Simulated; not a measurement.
# Bands by layer and vacuum level of the (110) face of fcc Ca (8-atom slab), part 3 of 3

Wanted: the bands by layer, the work function or ionisation potential, and valence spectra of the (110) face of fcc Ca (8-atom slab).

DFT, PBE, plane-wave PAW, default files, scalar-relativistic.

So far, work function, upper face (eV): step 3 (relaxation) 2.80; step 4 (layer-resolved bands, DOS and potential) 2.82.

## 5. Other settings

This step: DFT, PBE, plane-wave PAW, default files, scalar-relativistic; changed: scf.occupations.method = "gaussian", scf.occupations.width = 0.1, basis.ecutwfc = "800 eV".

Some settings are changed to see whether the read-outs move.

input.yaml

```yaml
crystal:
  lattice:
    - [5.5884, 0.0, 0.0]
    - [0.0, 3.951595536, 0.0]
    - [0.0, 0.0, 29.8305843759]
  atoms:
    - { symbol: Ca, position: [1.0, 0.0, 0.7247699088] }
    - { symbol: Ca, position: [0.5, 0.5, 0.6620706529] }
    - { symbol: Ca, position: [1.0, 0.0, 0.5983262352] }
    - { symbol: Ca, position: [0.5, 0.5, 0.533116981] }
    - { symbol: Ca, position: [1.0, 0.0, 0.466883019] }
    - { symbol: Ca, position: [0.5, 0.5, 0.4016737648] }
    - { symbol: Ca, position: [1.0, 0.0, 0.3379293471] }
    - { symbol: Ca, position: [0.5, 0.5, 0.2752300912] }
kpoints:
  mp_grid: { grid: [8, 10, 1] }
scf:
  occupations: { method: gaussian, width: 0.1 }
  n_extra_bands: 20
hamiltonian:
  xc: pbe
  pseudopotentials: { kind: paw }
output:
  forces: true
  write_potential: true
  volumetric_format: []
  dos:
    projected: true
    de: 0.05
    e_range: [-30, 12]
    method: { smearing: { sigma: 0.15, scheme: gaussian } }
basis:
  ecutwfc: "800 eV"
```

Launch:

```sh
$ dft run input.yaml --threads 4 --pin off --max-ram 12288MiB --backend cpu --events-out ev --progress --plain --runs-dir out
```

Numbers of over 12 decimals in the logs are rounded to 6 here.

Output:

```text
[...]
Crystal: 8 atoms, lattice volume = 658.752 Å³
Basis set: ecut = 800 eV, 33783 PW (Γ), exchange–correlation on 108×80×576 points (8 copies of the dense FFT grid, shifted against one another)
Bands: 60, of which v1, the nominal top of the filled ones, is band 40 counted from 1 (39 counted from 0)
Symmetry: 8 space group operations
[...]
k-points: 30 of 80
[...]
SCF iter   1: F=—  HF=-14533.480977 eV  |F-HF|=—  |Δ(HF+E_count)|=         —  Δρ=2.17e-3  dr2=1.88e0  ethr=1.77e-3  ⟨swp⟩=16.1  Hψ=11970  notcnv=0
[...]
SCF iter   9: F=-14533.427184 eV  HF=-14533.427184 eV  |F-HF|=4.95e-9  |Δ(HF+E_count)|=   2.48e-8  Δρ=8.68e-7  dr2=1.32e-8  ethr=1.25e-10  ⟨swp⟩=25.2  Hψ=14775  notcnv=0
SCF 1 converged in 9 iterations: F = -14533.427184 eV  dr2 = 1.32e-8
[...]
SCF converged after 9 iterations
Free energy (F): -14533.427184 eV
[...]
Internal energy: -14533.362296 eV  (E = F + TS)
E sigma→0 (E₀):  -14533.394740 eV
Entropy (-TS):   -0.064889 eV (-8.111 meV/atom)
Fermi energy:    1.257438 eV
[...]
--- Forces (eV/Å), atoms counted from 1 ---
  atom   1  Ca     0.00000000     0.00000000     0.02400656
  atom   2  Ca     0.00000000     0.00000000    -0.00259441
  atom   3  Ca     0.00000000     0.00000000    -0.02357481
  atom   4  Ca     0.00000000     0.00000000    -0.04320614
  atom   5  Ca     0.00000000     0.00000000     0.04320614
  atom   6  Ca     0.00000000     0.00000000     0.02357481
  atom   7  Ca     0.00000000     0.00000000     0.00259441
  atom   8  Ca     0.00000000     0.00000000    -0.02400656
  max |Σ_I F_I| component: 6.94e-18 eV/Å
--- Band table (eV; the first three rows and the last of 30) ---
  k-point 0: bands = [... 36 lower, 0.0680, 0.8525, 0.9182, 1.1682, 1.5052, 1.6111, 1.8401, 1.9639, ... 16 higher]
  k-point 1: bands = [... 36 lower, 0.1554, 0.9330, 0.9920, 1.2275, 1.5666, 1.6512, 1.8590, 1.9390, ... 16 higher]
  k-point 2: bands = [... 36 lower, 0.3966, 1.1193, 1.1991, 1.3573, 1.7066, 1.7182, 1.8487, 1.8837, ... 16 higher]
  k-point 29: bands = [... 36 lower, 1.0326, 1.0326, 1.0971, 1.0971, 1.2663, 1.2663, 1.2978, 1.2978, ... 16 higher]
```

Elapsed: 43 s, on 4 threads of Intel Xeon 6975P-C (Granite Rapids), shared host; peak memory 3.9 GiB; 2.8 min of CPU time.

This step gave:

| Property | Result |
| --- | --- |
| free energy | -14533.4272 eV |
| energy at zero smearing | -14533.3947 eV |
| smearing term TS | 0.06489 eV |
| Fermi energy | 1.257 eV |
| work function, upper face | 2.818 eV |
| work function, lower face | 2.818 eV |

Simulated valence spectra by photon energy, shown to 13 eV, since a deeper line would dwarf them at some energies; the 100 % can be that line's tail at the edge; this run's widths, added to any smearing of the DOS itself: Gaussian 0.45 eV, Lorentzian 0.2 eV plus 0.05 an eV of depth. Intensity against binding energy, zero at the Fermi level; values in % of the maximum within 13 eV:

| binding energy (eV) | 21.2 eV | 40.8 eV | 250 eV | 1486.7 eV | 9251.7 eV |
| --- | --- | --- | --- | --- | --- |
| 0 | 79.9 | 79.8 | 76.9 | 47.8 | 37.4 |
| 2 | 9.10 | 10.1 | 29.2 | 71.5 | 73.2 |
| 4 | 0.749 | 0.944 | 6.00 | 13.2 | 10.9 |
| 6 | 0.172 | 0.375 | 4.10 | 5.84 | 1.96 |
| 8 | 0.0867 | 0.340 | 4.95 | 6.81 | 1.80 |
| 10 | 0.0527 | 0.385 | 6.43 | 8.77 | 2.13 |
| 12 | - | 0.493 | 8.83 | 12.0 | 2.82 |

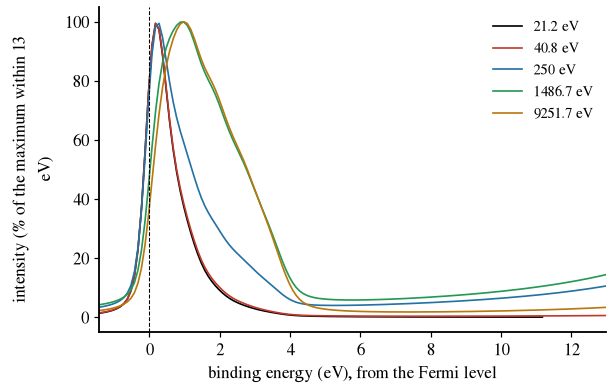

Intensity, plotted against binding energy.

Spectra as before, but with a recipe of its own (widths, and in some runs the light), which changes peak heights and what is resolved: Gaussian 0.45 eV, Lorentzian 0.2 eV plus 0.05 times the binding energy, unpolarised light, analyser at 54.7°, emission 60° from the normal, Fermi edge at 20 K; some photon energies differ too.

The two runs compared:

| quantity | this run | base run | difference |
| --- | --- | --- | --- |
| work function, upper face (eV) | 2.8178 | 2.8171 | 7.0e-4 |
| work function, lower face (eV) | 2.8178 | 2.8171 | 7.0e-4 |
| DOS at the Fermi level (states/eV/cell) | 11.494 | 11.490 | 0.00420 |

The work function move by 0.00 eV at most against the base run, so this change doesn't matter for them.

## 6. What came out

| Property | Result |
| --- | --- |
| work function | 2.82 eV |
| states held at the top | 0.54 eV at Y (47 % on each face); 1.03 eV at Γ (47 % on each face); 1.29 eV at X (48 % on each face) |

The Fermi level of the (110) face of fcc Ca (8-atom slab) lies 2.82 eV below the vacuum. 3 levels of weight over 0.3 between −3.0 and 2.0 eV at the labelled points keep to the outer layers (over 36 % in the top region, under 6 % in the middle), as surface states do (in so thin a slab a quantum-well level with a node in the middle can look the same); of these the nearest to the zero is at 0.54 eV (Y), an empty state that only inverse or two-photon photoemission would see. At 21.2 eV the valence spectrum has its highest listed peak within 10.8 eV at 0.1 eV (Ca 3d*). At 1486.7 eV the valence spectrum has its highest listed peak within 13 eV at 1.0 eV (Ca 4s), and the deeper Ca 3p line at 23.1 eV is higher still (without the spin–orbit splitting that a measurement shows). The shell named is the one with most of the intensity, cross sections included, not always the one with most states there. In the main run, from 1486.7 eV towards hard X-rays the Ca 4s share grows by 19 points, as its cross section falls more slowly with photon energy than those of the shells it gains on. Small or evenly spaced maxima in the DOS and spectra can be ripples of the k-mesh or the slab's few quantum-well levels. The slab's own atoms span 13.4 Å, so bulk bands appear as a few quantum-well levels, and states of the two faces can mix.

[Logs are printed without paths, hosts, clocks, repeated set-up lines and the standing remarks that a program may print on its own settings, such as how far it seeks lower states.]

[Hosts, paths, dates, database ids (printed as entryN), source tags and the programs' standing remarks are cut or masked in the printed files.]

[Maps of the electrostatic potential energy from the program leave out the sawtooth potential of an applied field or a dipole correction, so their vacuum need not be flat; work functions include it.]
